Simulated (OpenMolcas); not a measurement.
**Rh²⁺ among point charges: CASSCF and CASPT2 levels and susceptibility**

Aim: the splitting of the states of Rh²⁺ in the field of 6 point charges, its lowest levels with spin-orbit coupling and its magnetic susceptibility.

The numbers are computed with OpenMolcas 26.06 (state-averaged CASSCF and CASPT2, spin-orbit coupling by RASSI with atomic mean-field integrals), except any that are marked as measured or tabulated.

**1. What is computed**

| Quantity | Value |
| --- | --- |
| Species | Rh²⁺ (rhodium, Z = 45, 43 electrons) |
| Basis | ANO-RCC-VDZP [6s5p3d1f], 43 functions |
| Scalar Hamiltonian | DKH2, point nucleus |
| Inactive shells | 1s 2s 2p 3s 3p 3d 4s 4p |
| Active space | 7 electrons in 5 orbitals (4d) |
| Some configurations of this space | 4d⁷ |
| Orbitals | optimised for each spin and parity, averaged over all roots |

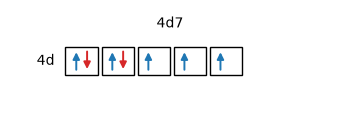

The shells outside the core, filled by Hund's rule for the drawing.

The ion sits among 6 point charges of -1.1 e arranged as a tetragonal octahedron (D4h), 2.17 Å from the ion, with the axial distance 1.953 Å.

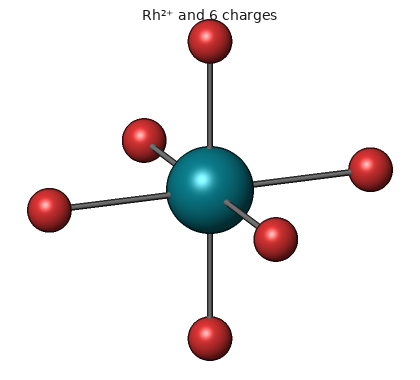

The ion and the point charges (red).

The work runs as a chain of OpenMolcas steps in one folder; each step below is one input file. Labels, J, g values, rates, χT and fits are worked out afterwards by a script from the matrices that RASSI stores. The input lists half of the charges; inversion (Group=XYZ) makes the rest.

**2. One- and two-electron integrals**

The input, a.inp:

```
&GATEWAY
Coord
1

Rh 0.0 0.0 0.0
Basis=ANO-RCC-VDZP
Group=XYZ
NoMove
AngMom=0.0 0.0 0.0
AMFI
XField
3 Angstrom 0
2.170000 0.000000 0.000000 -1.100000
0.000000 2.170000 0.000000 -1.100000
0.000000 0.000000 1.953000 -1.100000
&SEWARD
```

The log of the run:

```text
Basis set label: RH.ANO-RCC...6S5P3D1F.

      Electronic valence basis set:
      ------------------
      Associated Effective Charge  45.000000 au
      Associated Actual Charge     45.000000 au
      Nuclear Model: Point charge

      Shell  nPrim  nBasis  Cartesian Spherical Contaminant
         s      21       6        X
         p      18       5        X
         d      13       3                 X
         f       6       1                 X
                  Relativistic Douglas-Kroll-Hess integrals:
                    - DKH order of Hamiltonian: 2
                    - DKH order of Properties : 0
                  Atomic mean-field integrals
```

**3. CASSCF: quartets of even parity, 10 roots**

The input, a.inp:

```
&RASSCF
FileOrb=start.orb
Symmetry=1
Spin=4
nActEl=7 0 0
Inactive=9 9
Ras2=5 0
CIRoot=10 10 1
SDav=10
CIMx=300
Iter=120 100
PrWF=0.3
OrbListing=Nothing
MaxOrb=0
>>> COPY $Project.JobIph JOB001
```

start.orb holds the contracted functions of the basis, ordered by shell, or the orbitals of the step before.

The log of the run, shortened:

```text
[...]
      Number of active orbitals                  5
[...]
      Spin quantum number                      1.5
[...]
      Active orbitals                            5   0
[...]
      Number of CSFs                            10
      Number of root(s) required                10
[...]
      Convergence after 10 iterations
[...]
      Natural orbitals and occupation numbers for root  1
      sym 1:   1.941935   1.941935   1.000000   1.058065   1.058065
      Natural orbitals and occupation numbers for root  2
      sym 1:   1.941935   1.058065   1.058065   1.941935   1.000000
      Natural orbitals and occupation numbers for root  3
      sym 1:   1.166684   1.833316   1.000000   1.833316   1.166684
::    RASSCF root number  1 Total energy:  -4782.97666008
::    RASSCF root number  2 Total energy:  -4782.97666008
::    RASSCF root number  3 Total energy:  -4782.97210306
[...]
::    RASSCF root number  7 Total energy:  -4782.92781620
::    RASSCF root number  8 Total energy:  -4782.90758719
::    RASSCF root number  9 Total energy:  -4782.88974994
::    RASSCF root number 10 Total energy:  -4782.88974994
```

**4. CASSCF: doublets of even parity, 40 roots**

The input, a.inp:

```
&RASSCF
FileOrb=start.orb
Symmetry=1
Spin=2
nActEl=7 0 0
Inactive=9 9
Ras2=5 0
CIRoot=40 40 1
SDav=40
CIMx=300
Iter=120 100
PrWF=0.3
OrbListing=Nothing
MaxOrb=0
>>> COPY $Project.JobIph JOB002
```

The log of the run, shortened:

```text
[...]
      Number of active orbitals                  5
[...]
      Spin quantum number                      0.5
[...]
      Active orbitals                            5   0
[...]
      Number of CSFs                            40
      Number of root(s) required                40
[...]
      Convergence after  7 iterations
[...]
      Natural orbitals and occupation numbers for root  1
      sym 1:   1.929577   1.953012   0.149618   1.953012   1.014782
      Natural orbitals and occupation numbers for root  2
      sym 1:   1.868320   1.960651   0.273655   1.868320   1.029055
      Natural orbitals and occupation numbers for root  3
      sym 1:   1.802021   1.900825   0.318405   1.900825   1.077924
::    RASSCF root number  1 Total energy:  -4782.92791054
::    RASSCF root number  2 Total energy:  -4782.91427404
::    RASSCF root number  3 Total energy:  -4782.91006782
[...]
::    RASSCF root number 27 Total energy:  -4782.85110828
::    RASSCF root number 28 Total energy:  -4782.85110828
::    RASSCF root number 29 Total energy:  -4782.81589995
::    RASSCF root number 30 Total energy:  -4782.81548382
```

**5. State interaction with spin-orbit coupling**

The input, a.inp:

```
&RASSI
NrOfJobIphs=2 10 40
1 2 3 4 5 6 7 8 9 10
1 2 3 4 5 6 7 8 9 10 11 12 13 14 15 16 17 18 19 20 21 22 23 24 25 26 27
28 29 30 31 32 33 34 35 36 37 38 39 40
IphNames
JOB001
JOB002
EJob
SpinOrbit
DIPRint=1.0
SOCoupling=1000.0
Subsets=2
Property=9
'ANGMOM' 1 'ANGMOM' 2 'ANGMOM' 3 'MLTPL  1' 1 'MLTPL  1' 2 'MLTPL  1' 3
'AMFI' 1 'AMFI' 2 'AMFI' 3
SOProperty=3
'ANGMOM' 1 'ANGMOM' 2 'ANGMOM' 3
```

The log of the run:

```text
SPIN-FREE ENERGIES:
  (Shifted by EMIN (a.u.) =      -4782.9766600782)

 SF State       Relative EMIN(au)   Rel lowest level(eV)    D:o, cm**(-1)      L_eff

     1             0.0000000000        0.0000000000              0.0000         3.0
     2             0.0000000000        0.0000000000              0.0000         3.0
     3             0.0045570183        0.1240027853           1000.1499         3.0
     4             0.0212647632        0.5786436841           4667.0761         3.0
     5             0.0212647632        0.5786436841           4667.0761         3.0
     6             0.0264950172        0.7209661459           5814.9841         3.0
    11             0.0487495340        1.3265423997          10699.2860         4.0
     7             0.0488438750        1.3291095490          10719.9915         3.0
    12             0.0623860406        1.6976106460          13692.1533         4.0
    13             0.0665922599        1.8120677041          14615.3117         3.9
    14             0.0683268002        1.8592669500          14995.9993         4.3
    15             0.0683268009        1.8592669693          14995.9994         4.3
     8             0.0690728841        1.8795689277          15159.7458         1.0
    16             0.0753140460        2.0493995947          16529.5225         3.9
    17             0.0753140465        2.0493996098          16529.5226         3.9
    18             0.0776543896        2.1130835878          17043.1685         4.3
    19             0.0858986997        2.3374226958          18852.5855         3.0
    20             0.0858987022        2.3374227631          18852.5860         3.0
    21             0.0864072381        2.3512607299          18964.1967         4.0
    10             0.0869101425        2.3649454557          19074.5715         1.1
     9             0.0869101425        2.3649454557          19074.5715         1.1
    22             0.0925439298        2.5182486178          20311.0449         3.9
    23             0.0999272345        2.7191585751          21931.4930         4.5
    24             0.0999272345        2.7191585751          21931.4930         4.5
    25             0.1017547814        2.7688886589          22332.5931         4.6
    26             0.1041735747        2.8347073788          22863.4569         4.2
    27             0.1052738979        2.8646486961          23104.9499         4.0
    28             0.1064279547        2.8960521814          23358.2361         4.2
    29             0.1064279547        2.8960521814          23358.2361         4.2
    30             0.1116547581        3.0382807480          24505.3869         4.4
    31             0.1143298451        3.1110735757          25092.5006         2.7
    32             0.1195565858        3.2533004356          26239.6376         3.2
    33             0.1195565858        3.2533004356          26239.6376         3.2
    34             0.1198769210        3.2620171999          26309.9431         3.8
    35             0.1221207232        3.3230741669          26802.4007         3.4
    36             0.1227244921        3.3395035562          26934.9127         2.9
    37             0.1255517934        3.4164383429          27555.4336         4.4
    38             0.1255517934        3.4164383429          27555.4336         4.4
    39             0.1607601274        4.3745059184          35282.7697         3.0
    40             0.1611762584        4.3858294223          35374.0999         2.9
Eigenvalues of complex Hamiltonian:
   -----------------------------------
  (Shifted by EMIN (a.u.) =      -4782.9766600782)

 SO State       Relative EMIN(au)   Rel lowest level(eV)    D:o, cm**(-1)     J-value

     1            -0.0079843366        0.0000000000              0.0000         2.4
     2            -0.0079843366        0.0000000000              0.0000         2.4
     3            -0.0047763051        0.0872949849            704.0815         3.1
     4            -0.0047763051        0.0872949849            704.0815         3.1
     5            -0.0031152500        0.1324945957           1068.6410         3.6
     6            -0.0031152500        0.1324945957           1068.6410         3.6
     7             0.0015006410        0.2580993911           2081.7120         2.9
     8             0.0015006410        0.2580993911           2081.7120         2.9
     9             0.0018368197        0.2672472781           2155.4947         3.3
    10             0.0018368197        0.2672472781           2155.4947         3.3
    11             0.0051135629        0.3564120026           2874.6567         2.6
    12             0.0051135629        0.3564120026           2874.6567         2.6
    13             0.0193965652        0.7450722954           6009.4133         3.0
    14             0.0193965652        0.7450722954           6009.4133         3.0
    15             0.0202662444        0.7687374722           6200.2859         3.1
    16             0.0202662444        0.7687374722           6200.2859         3.1
    17             0.0220096892        0.8161790207           6582.9278         2.5
    18             0.0220096892        0.8161790207           6582.9278         2.5
    19             0.0231727442        0.8478273618           6838.1888         2.3
    20             0.0231727442        0.8478273618           6838.1888         2.3
    21             0.0244839476        0.8835070235           7125.9647         2.3
    22             0.0244839476        0.8835070235           7125.9647         2.3
    23             0.0275226354        0.9661939302           7792.8796         2.3
    24             0.0275226354        0.9661939302           7792.8796         2.3
    25             0.0474361132        1.5080672671          12163.3828         3.6
    26             0.0474361132        1.5080672671          12163.3828         3.6
    27             0.0496010714        1.5669787792          12638.5362         2.3
    28             0.0496010714        1.5669787792          12638.5362         2.3
    29             0.0497487524        1.5709973858          12670.9484         2.3
    30             0.0497487524        1.5709973858          12670.9484         2.3
    31             0.0601206736        1.8532317387          14947.3220         3.2
    32             0.0601206736        1.8532317387          14947.3220         3.2
    33             0.0630958976        1.9341917088          15600.3082         3.4
    34             0.0630958976        1.9341917088          15600.3082         3.4
    35             0.0653879777        1.9965623847          16103.3616         3.0
    36             0.0653879777        1.9965623847          16103.3616         3.0
    37             0.0670524146        2.0418540199          16468.6633         2.2
    38             0.0670524146        2.0418540199          16468.6633         2.2
    39             0.0674095309        2.0515716502          16547.0413         3.6
    40             0.0674095309        2.0515716502          16547.0413         3.6
    41             0.0694618258        2.1074174396          16997.4680         3.2
Weights of the five most important spin-orbit-free states for each spin-orbit state.

 SO State  Total energy (au)           Spin-free states, spin, and weights
 -------------------------------------------------------------------------------------------------------
    1        -0.007984       1 1.5  0.4490    2 1.5  0.4490    3 1.5  0.0693    4 1.5  0.0104    5 1.5  0.0104
    2        -0.007984       1 1.5  0.4490    2 1.5  0.4490    3 1.5  0.0693    4 1.5  0.0104    5 1.5  0.0104
    3        -0.004776       2 1.5  0.4007    1 1.5  0.4007    3 1.5  0.1459    6 1.5  0.0201    5 1.5  0.0107
    4        -0.004776       2 1.5  0.4007    1 1.5  0.4007    3 1.5  0.1459    6 1.5  0.0201    5 1.5  0.0107
    5        -0.003115       1 1.5  0.3286    2 1.5  0.3286    3 1.5  0.2436    6 1.5  0.0404    4 1.5  0.0198
    6        -0.003115       1 1.5  0.3286    2 1.5  0.3286    3 1.5  0.2436    6 1.5  0.0404    4 1.5  0.0198
    7         0.001501       1 1.5  0.3764    2 1.5  0.3764    3 1.5  0.1188    5 1.5  0.0413    4 1.5  0.0413
    8         0.001501       1 1.5  0.3764    2 1.5  0.3764    3 1.5  0.1188    5 1.5  0.0413    4 1.5  0.0413
    9         0.001837       3 1.5  0.6254    2 1.5  0.0989    1 1.5  0.0989    4 1.5  0.0747    5 1.5  0.0747
   10         0.001837       3 1.5  0.6254    2 1.5  0.0989    1 1.5  0.0989    4 1.5  0.0747    5 1.5  0.0747
   11         0.005114       3 1.5  0.5501    1 1.5  0.2013    2 1.5  0.2013    5 1.5  0.0174    4 1.5  0.0174
   12         0.005114       3 1.5  0.5501    1 1.5  0.2013    2 1.5  0.2013    5 1.5  0.0174    4 1.5  0.0174
```

These steps took 14 s in all on 1 thread, shared host.

Spin-free states, with their symmetry labels:

| state | degeneracy | E (cm-1) | free-ion L (%) |
| --- | --- | --- | --- |
| 4E | 2 | 0 | F (98) |
| 4A2 | 1 | 1000 | F (100) |
| 4E | 2 | 4667 | F (99) |
| 4B2 | 1 | 5815 | F (100) |
| 2B1 | 1 | 10699 | G (54) |
| 4B1 | 1 | 10720 | F (100) |
| 2A1 | 1 | 13692 | G (62) |
| 2B2 | 1 | 14615 | G (71) |
| 2E | 2 | 14996 | G (66) |
| 4A2 | 1 | 15160 | P (100) |
| 2E | 2 | 16530 | G (90) |
| 2A2 | 1 | 17043 | G (71) |
| 2E | 2 | 18853 | P (57) |
| 2A1 | 1 | 18964 | G (99) |
| 4E | 2 | 19075 | P (96) |
| 2A2 | 1 | 20311 | H (62) |
| 2E | 2 | 21931 | H (73) |
| 2B2 | 1 | 22333 | H (70) |
| 2A2 | 1 | 22863 | H (61) |
| 2B1 | 1 | 23105 | H (57) |
| 2E | 2 | 23358 | H (59) |
| 2A1 | 1 | 24505 | H (71) |
| 2B2 | 1 | 25093 | D (76) |
| 2E | 2 | 26240 | D (57) |

With spin-orbit coupling:

```json
{"E (cm-1)": "0.0", "Degeneracy": "2", "Label": "E1/2", "2S+1": "4", "g": "1.92 1.92 9.38"}
{"E (cm-1)": "704.1", "Degeneracy": "2", "Label": "E1/2", "2S+1": "4", "g": "0.07 0.07 2.62"}
{"E (cm-1)": "1069", "Degeneracy": "2", "Label": "E3/2", "2S+1": "4", "g": "1.21 3.16 3.16"}
{"E (cm-1)": "2082", "Degeneracy": "2", "Label": "E3/2", "2S+1": "4", "g": "2.46 2.46 3.23"}
{"E (cm-1)": "2155", "Degeneracy": "2", "Label": "E1/2", "2S+1": "4", "g": "0.33 3.63 3.63"}
{"E (cm-1)": "2875", "Degeneracy": "2", "Label": "E3/2", "2S+1": "4", "g": "0.09 0.09 1.77"}
{"E (cm-1)": "6009", "Degeneracy": "2", "Label": "E3/2", "2S+1": "4", "g": "0.34 3.47 3.47"}
{"E (cm-1)": "6200", "Degeneracy": "2", "Label": "E1/2", "2S+1": "4", "g": "0.31 4.08 4.08"}
{"E (cm-1)": "6583", "Degeneracy": "2", "Label": "E3/2", "2S+1": "4", "g": "1.43 2.97 2.97"}
{"E (cm-1)": "6838", "Degeneracy": "2", "Label": "E1/2", "2S+1": "4", "g": "2.62 2.62 2.89"}
{"E (cm-1)": "7126", "Degeneracy": "2", "Label": "E1/2", "2S+1": "4", "g": "0.12 0.12 7.58"}
{"E (cm-1)": "7793", "Degeneracy": "2", "Label": "E3/2", "2S+1": "4", "g": "2.57 2.57 2.64"}
{"E (cm-1)": "12163", "Degeneracy": "2", "Label": "E3/2", "2S+1": "2", "g": "2.01 2.01 3.78"}
{"E (cm-1)": "12639", "Degeneracy": "2", "Label": "E3/2", "2S+1": "4", "g": "1.24 2.83 2.83"}
{"E (cm-1)": "12671", "Degeneracy": "2", "Label": "E1/2", "2S+1": "4", "g": "0.04 0.04 3.96"}
{"E (cm-1)": "14947", "Degeneracy": "2", "Label": "E1/2", "2S+1": "2", "g": "0.10 2.87 2.87"}
{"E (cm-1)": "15600", "Degeneracy": "2", "Label": "E3/2", "2S+1": "2", "g": "1.75 1.75 2.88"}
{"E (cm-1)": "16103", "Degeneracy": "2", "Label": "E3/2", "2S+1": "2", "g": "0.05 0.05 4.35"}
{"E (cm-1)": "16469", "Degeneracy": "2", "Label": "E1/2", "2S+1": "4", "g": "1.91 3.50 3.50"}
{"E (cm-1)": "16547", "Degeneracy": "2", "Label": "E1/2", "2S+1": "2", "g": "0.25 0.25 3.19"}
{"E (cm-1)": "16997", "Degeneracy": "2", "Label": "E3/2", "2S+1": "2", "g": "0.87 0.87 1.30"}
{"E (cm-1)": "18186", "Degeneracy": "2", "Label": "E1/2", "2S+1": "2", "g": "0.05 1.80 1.80"}
{"E (cm-1)": "18769", "Degeneracy": "2", "Label": "E1/2", "2S+1": "2", "g": "1.44 1.67 1.67"}
{"E (cm-1)": "18911", "Degeneracy": "2", "Label": "E3/2", "2S+1": "2", "g": "0.18 0.18 1.52"}
```

The table of states holds 24 of 37 computed; the rest, higher up, is left out. Principal g values are given for doublets only; a zero marks a field direction without first-order Zeeman splitting.

Powder χT (cm³ K/mol): 2.99 at 2 K, 3.00 at 5 K, 3.01 at 10 K, 3.05 at 20 K, 3.15 at 50 K, 3.33 at 100 K, 3.50 at 150 K, 3.65 at 200 K, 3.79 at 250 K, 3.91 at 300 K.

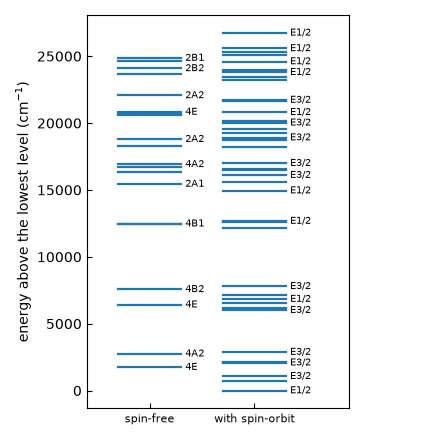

The states in the field without (left) and with (right) spin-orbit coupling.

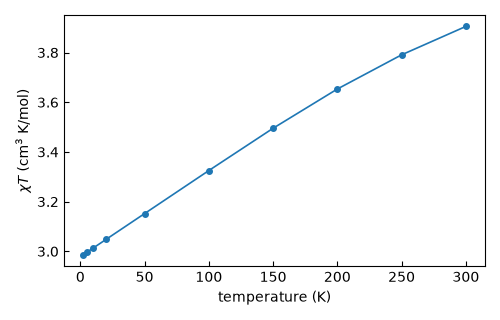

χT against temperature.

**6. CASPT2: IPEA 0.25, imaginary shift 0.1 (closed shells correlated: 4s 4p)**

The input, a.inp:

```
>>> COPY JOB001 $Project.JobIph
&CASPT2
Multistate=10 1 2 3 4 5 6 7 8 9 10
NoMult
Frozen=8 6
IPEA=0.25
Imaginary=0.1
MaxIter=60
WThr=0.0 0.3 0.05
PrWF=0.5
NoMix
>>> COPY JOB002 $Project.JobIph
&CASPT2
Multistate=40 1 2 3 4 5 6 7 8 9 10 11 12 13 14 15 16 17 18 19 20 21 22
23 24 25 26 27 28 29 30 31 32 33 34 35 36 37 38 39 40
NoMult
Frozen=8 6
IPEA=0.25
Imaginary=0.1
MaxIter=60
WThr=0.0 0.3 0.05
PrWF=0.5
NoMix
```

The log of the run, shortened:

```text
[...]
      Active orbitals                            5   0
[...]
      E2 (Variational):          -0.3271527719
      Total energy:           -4783.3038128501
[...]
::    CASPT2 Root  1     Total energy:  -4783.30381285
::    CASPT2 Root  2     Total energy:  -4783.30381286
[...]
::    CASPT2 Root 27     Total energy:  -4783.18249621
::    CASPT2 Root 28     Total energy:  -4783.18249621
::    CASPT2 Root 29     Total energy:  -4783.15841707
::    CASPT2 Root 30     Total energy:  -4783.15968120
```

Time for this run: 4.1 s (1 thread, shared host).

SS-CASPT2: lowest energy less the reference's lowest, -0.3272 hartree; reference weights 0.925 to 0.934.

States without spin-orbit coupling:

| state | degeneracy | E (cm-1) | free-ion L (%) |
| --- | --- | --- | --- |
| 4E | 2 | 0 | F (98) |
| 4A2 | 1 | 992 | F (100) |
| 4E | 2 | 5223 | F (99) |
| 4B2 | 1 | 6497 | F (100) |
| 2B1 | 1 | 9976 | G (54) |
| 4B1 | 1 | 11813 | F (100) |
| 2A1 | 1 | 12768 | G (62) |
| 4A2 | 1 | 13331 | P (100) |
| 2E | 2 | 13853 | G (66) |
| 2B2 | 1 | 13969 | G (71) |
| 2E | 2 | 15057 | G (90) |
| 2A2 | 1 | 15755 | G (71) |
| 2E | 2 | 16368 | P (57) |
| 4E | 2 | 17523 | P (96) |
| 2A1 | 1 | 17620 | G (99) |
| 2A2 | 1 | 18174 | H (62) |
| 2E | 2 | 20538 | H (73) |
| 2B2 | 1 | 21288 | H (70) |
| 2A2 | 1 | 21481 | H (61) |
| 2B1 | 1 | 21534 | H (57) |
| 2E | 2 | 21767 | H (59) |
| 2B2 | 1 | 23096 | D (76) |
| 2A1 | 1 | 23142 | H (71) |
| 2A2 | 1 | 24744 | H (46) |

With spin-orbit coupling:

```
E (cm-1)  Degeneracy  Label  2S+1               g
       0           2   E1/2     4  1.98 1.98 9.24
     720           2   E1/2     4  0.03 0.03 2.62
    1100           2   E3/2     4  1.18 2.97 2.97
    2120           2   E3/2     4  2.28 2.28 3.10
    2210           2   E1/2     4  0.16 3.53 3.53
    2880           2   E3/2     4  0.06 0.06 1.98
    6500           2   E3/2     4  0.54 3.53 3.53
    6720           2   E1/2     4  0.08 3.93 3.93
    7070           2   E3/2     4  1.51 3.04 3.04
    7290           2   E1/2     4  2.56 2.56 3.30
    7740           2   E1/2     4  0.07 0.07 7.66
    8410           2   E3/2     4  2.62 2.69 2.69
   11430           2   E3/2     2  2.09 2.09 3.54
   13560           2   E1/2     4  0.20 0.20 3.82
   13590           2   E3/2     4  1.13 2.84 2.84
   13950           2   E1/2     2  0.16 2.86 2.86
   13980           2   E3/2     4  0.71 0.71 4.59
   14680           2   E1/2     4  1.44 3.30 3.30
   14830           2   E3/2     2  0.89 0.89 3.03
   15390           2   E1/2     2  0.05 0.05 2.88
   16120           2   E3/2     2  0.78 1.24 1.24
   16760           2   E1/2     2  0.43 0.76 0.76
   17150           2   E1/2     2  1.88 2.89 2.89
   17430           2   E3/2     2  0.19 0.79 0.79
```

Powder χT (cm³ K/mol): 2.92 at 2 K, 2.93 at 5 K, 2.95 at 10 K, 2.98 at 20 K, 3.08 at 50 K, 3.25 at 100 K, 3.42 at 150 K, 3.58 at 200 K, 3.72 at 250 K, 3.83 at 300 K.

**7. The methods side by side**

A. CASSCF
B. SS-CASPT2, IPEA 0.25, imaginary shift 0.1 (closed shells correlated: 4s 4p)

| method | ground state | first state of that spin (cm-1) | first gap with spin-orbit (cm-1) | χT at 300 K |
| --- | --- | --- | --- | --- |
| A | 4E | 4A2 1000 | 704.1 | 3.91 |
| B | 4E | 4A2 992.3 | 716.7 | 3.83 |

(Continued in part 2 of 2.)
